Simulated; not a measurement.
Run report: WS₂, single-point calculation

System: WS₂ (6 atoms in the cell).
Method: DFT PBE, scalar-relativistic, plane waves, PAW, no spin polarisation.

The structure derives from a Materials Project entry. Figures and captions count atoms from 1; the log counts them from 0 in places.

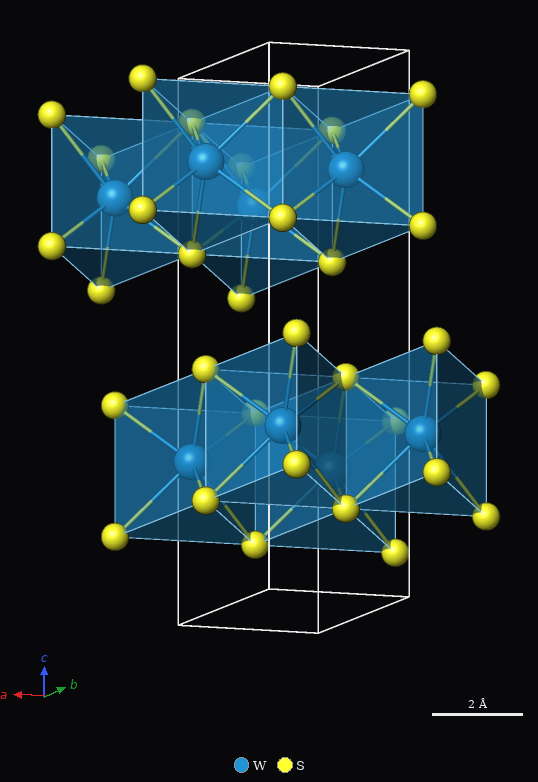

Figure 1. The structure as given in the input (polyhedral view of the cell of the calculation, repeated 2 × 2 × 1, seen at an oblique angle; polyhedra are completed across the faces of the cell).

Input file
```yaml
crystal:
  lattice:
    - [3.18422289, 0.0, 0.0]
    - [-1.59211145, 2.75761792, 0.0]
    - [0.0, 0.0, 12.97828236]
  atoms:
    - { symbol: W, position: [0.33333333, 0.66666667, 0.25] }
    - { symbol: W, position: [0.66666667, 0.33333333, 0.75] }
    - { symbol: S, position: [0.33333333, 0.66666667, 0.62980494] }
    - { symbol: S, position: [0.66666667, 0.33333333, 0.12980494] }
    - { symbol: S, position: [0.33333333, 0.66666667, 0.87019506] }
    - { symbol: S, position: [0.66666667, 0.33333333, 0.37019506] }
basis:
  ecutwfc: 420
kpoints:
  mp_grid: { grid: [6, 6, 2] }
hamiltonian:
  xc: pbe
scf:
  occupations: { method: gaussian, width: 0.1 }
output:
  forces: true
  stress: true
  eigenvalues: true
```

Hardware: 4 threads of AMD EPYC (Zen 3), 189 GiB of memory available, shared host.

Command:
```bash
dft run input.yaml --threads 4 --pin off --max-ram 8192MiB --backend cpu --events-out ev --progress --plain --runs-dir out
```

Log
```
Engine: dft, x86_64-unknown-linux-gnu
Pseudopotentials: kind: paw
Pseudopotential: W, paw, valence charge 14, recommended cutoff 420 eV (normal), W.paw
Pseudopotential: S, paw, valence charge 6, recommended cutoff 420 eV (normal), S.paw
Functional definition: PBE
  parameter kappa = 0.804
  parameter beta = 0.06672455060314922
  exchange = pbe_x(kappa = kappa, mu = beta*pi^2/3)
  correlation = pbe_c(beta = beta)
Crystal: 6 atoms, lattice volume = 113.961 Å³
Basis set: ecut = 420 eV, 2263 PW (Γ), exchange–correlation on 48×48×180 points (8 copies of the dense FFT grid, shifted against one another)
Bands: 32, of which v1, the nominal top of the filled ones, is band 26 counted from 1 (25 counted from 0)
Symmetry: 24 space group operations
Space group: P63/mmc (ITA 194), of the structure as read, at distance tolerance 4.8e-5 Å
k-points: 14 of 72
Non-local potential: W, projectors of the file, l = 0: 3, l = 1: 2, l = 2: 2, l = 3: 1
Non-local potential: S, projectors of the file, l = 0: 2, l = 1: 2, l = 2: 2
PAW form: soft (Blöchl's): semilocal exchange-correlation on the pseudo side does not see the compensation charge
PAW one-centre angular grid: W, 590 points (default); XC on 64 Gauss nodes
PAW one-centre angular grid: S, 110 points (default); XC on 64 Gauss nodes
Initial density: superposition of atomic densities (neutral atoms: chi_scale 0, normalization atom), corrected by the library's trained network
Initial wavefunctions: pseudopotential atomic-orbital guess
Functional: x = pbe(κ = 0.804, μ = 0.2195149727645171), c = pbe(β = 0.06672455060314922)
SCF iter   1: F=—  HF=-24382.831708 eV  |F-HF|=—  |Δ(HF+E_count)|=         —  Δρ=5.29e-3  dr2=2.99e-2  ethr=1.77e-3  ⟨swp⟩=5.9  Hψ=2015  notcnv=0
preconditioner: auto → Resta (q_TF=auto, 2.394 Å⁻¹)  ε∞=7.3  [insulator: Δε(μ)=1.214 eV  Ē_g=8.345 eV  σ=0.100 eV  W_gap=1.00  n_scr=26 (ndim 8)  ℏωp=20.9 eV  f_vac=0.046  D(μ)=0.00/eV (n_scr^D=0)  ε∞_Penn≈7.3]
SCF iter   2: F=—  HF=-24382.834308 eV  |F-HF|=—  |Δ(HF+E_count)|=   2.60e-3  Δρ=2.71e-3  dr2=2.61e-3  ethr=5.76e-5  ⟨swp⟩=2.1  Hψ=699  notcnv=0
SCF iter   3: F=—  HF=-24382.837867 eV  |F-HF|=—  |Δ(HF+E_count)|=   3.56e-3  Δρ=1.30e-3  dr2=6.82e-4  ethr=5.01e-6  ⟨swp⟩=2.3  Hψ=627  notcnv=0
SCF iter   4: F=—  HF=-24382.839157 eV  |F-HF|=—  |Δ(HF+E_count)|=   1.29e-3  Δρ=9.31e-5  dr2=8.35e-6  ethr=1.31e-6  ⟨swp⟩=2.0  Hψ=656  notcnv=0
SCF iter   5: F=—  HF=-24382.839099 eV  |F-HF|=—  |Δ(HF+E_count)|=   5.79e-5  Δρ=2.02e-5  dr2=1.43e-6  ethr=1.61e-8  ⟨swp⟩=2.1  Hψ=741  notcnv=0
SCF iter   6: F=—  HF=-24382.839100 eV  |F-HF|=—  |Δ(HF+E_count)|=   7.34e-7  Δρ=7.83e-6  dr2=1.56e-7  ethr=2.75e-9  ⟨swp⟩=2.0  Hψ=619  notcnv=0
SCF iter   7: F=-24382.839100 eV  HF=-24382.839100 eV  |F-HF|=5.14e-9  |Δ(HF+E_count)|=   1.96e-7  Δρ=2.19e-6  dr2=6.22e-9  ethr=1.92e-10  ⟨swp⟩=9.7  Hψ=2009  notcnv=0
SCF 1 converged in 7 iterations: F = -24382.839100 eV  dr2 = 6.22e-9
  greatest PAW one-centre occupation: 1.000 electrons in one spin orbital (limit 2), on the W atom at site 1 (counted from 0), in its partial waves of l = 0
SCF converged after 7 iterations
Free energy (F): -24382.839100 eV
Harris-Foulkes:  -24382.839100 eV  (|F-HF|=5.14e-9)
Internal energy: -24382.839100 eV  (E = F + TS)
E sigma→0 (E₀):  -24382.839100 eV
Fermi energy:    11.113753 eV
--- Per-component energies (eV) ---
  E_band       = -429.294215
  E_kinetic    = 1332.127208
  E_local      = -3987.687031  (includes V_loc(G=0)·N_el)
  E_nonlocal   = 114.654170
  E_hartree    = 1605.791129
  E_xc         = -924.125331
  E_vxc        = -829.798695  (∫ρ·V_xc dr)
  E_paw        = -19526.244157  (= ΣΔE_a)
  E_vpaw       = -270.170776  (= ΣTr[D̂ρ^β])
  E_aug_tail   = -0.000118  (compensation charges beyond the density's cutoff)
  E_ewald      = -2997.354970
  E_smearing   = -0.000000  (= −TS)
  E_closure    = -0.000000  (closes the sum)
  Σ components = -24382.839100   (vs F -24382.839100, Δ=0.00e0)
--- Forces (eV/Å), atoms counted from 1 ---
  atom   1  W     -0.00000000     0.00000000     0.00000000
  atom   2  W      0.00000000    -0.00000000     0.00000000
  atom   3  S     -0.00000000     0.00000000    -0.20717781
  atom   4  S      0.00000000    -0.00000000    -0.20717781
  atom   5  S     -0.00000000     0.00000000     0.20717781
  atom   6  S      0.00000000    -0.00000000     0.20717781
  max |Σ_I F_I| component: 2.78e-17 eV/Å
--- Stress (GPa, compression-positive) ---
        1.217320       0.000000       0.000000
       -0.000000       1.217320       0.000000
        0.000000       0.000000       2.884496
  P = ⅓ Tr σ = 1.7730 GPa (17.730 kbar)
--- Band table (eV; the first three rows and the last of 14) ---
  k-point 0: bands = ["-63.9590", "-63.9590", "-28.2421", "-28.2421", "-28.0894", "-28.0894", "-28.0894", "-28.0894", "-4.8629", "-4.7526", "-3.2494", "-3.0298", "3.3010", "3.9443", "7.0731", "7.0731", "7.0793", "7.0793", "7.1673", "8.3077", "8.3077", "8.3310", "8.3310", "8.7842", "9.5934", "10.5085", "12.8626", "12.8626", "12.8674", "12.8674", "13.0001", "13.0001"]
  k-point 1: bands = ["-63.9590", "-63.9590", "-28.2421", "-28.2421", "-28.0894", "-28.0894", "-28.0894", "-28.0894", "-4.8107", "-4.8107", "-3.1377", "-3.1377", "3.5926", "3.5926", "7.0762", "7.0762", "7.0762", "7.0762", "7.8459", "7.8459", "8.3193", "8.3193", "8.3193", "8.3193", "10.2137", "10.2137", "12.8626", "12.8626", "12.8626", "12.8626", "13.0467", "13.0467"]
  k-point 2: bands = ["-63.9548", "-63.9548", "-28.2267", "-28.2267", "-28.1742", "-28.1742", "-28.1092", "-28.1091", "-4.4226", "-4.3135", "-3.0787", "-2.8864", "3.8073", "4.4384", "6.0855", "6.1162", "6.4603", "7.0545", "7.4893", "7.5067", "7.7076", "7.7380", "8.3318", "9.0112", "9.4757", "9.8067", "12.1902", "12.6588", "12.7182", "12.7750", "12.7779", "12.9558"]
  k-point 13: bands = ["-63.9402", "-63.9402", "-28.3383", "-28.3383", "-28.3044", "-28.3044", "-28.1725", "-28.1725", "-2.3816", "-2.3816", "-2.2544", "-2.2544", "4.1973", "4.1973", "4.6079", "4.6079", "5.4839", "5.4839", "6.0092", "6.0092", "6.7978", "6.7978", "7.6146", "7.6146", "9.9669", "9.9669", "11.7669", "11.7669", "13.3194", "13.3194", "14.0194", "14.0194"]
```

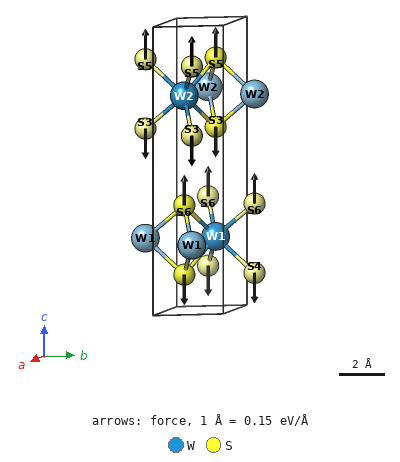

Figure 2. Forces on the atoms as black arrows (ball-and-stick view of the cell of the calculation, seen slightly off an axis; neighbours outside the cell are drawn fainter; atoms are numbered from 1 in the order of the input). The largest act on all 4 S atoms (0.21 eV/Å). The geometry is not a stationary point of this energy.

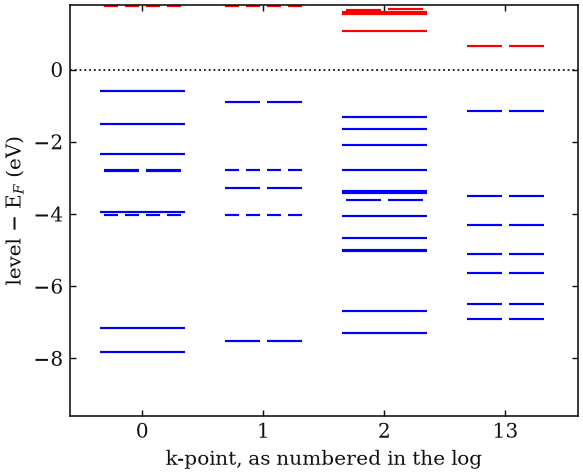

Figure 3. Kohn–Sham levels near the Fermi level (dotted) at the few k-points that the log prints; levels within 0.02 eV of each other stand side by side. Among these points the highest filled and lowest empty levels are 1.26 eV apart; the gap on the full mesh, 1.23 eV, has an edge at a point that isn't printed.

Key numbers

| quantity | value |
| --- | --- |
| outcome | converged |
| space group (tolerance 0.01 Å) | P6₃/mmc (194) |
| electrons treated | 52 |
| free energy | −24382.8391 eV |
| Fermi energy | 11.114 eV |
| gap on the k-point mesh | 1.23 eV |
| pressure | 1.77 GPa |
| largest force (length of the vector) | 0.207 eV/Å |
| wall time | 6 s (CPU time 6.8 s) |
| peak memory | 0.45 GiB |

Spin–orbit coupling is left out, which matters for W.
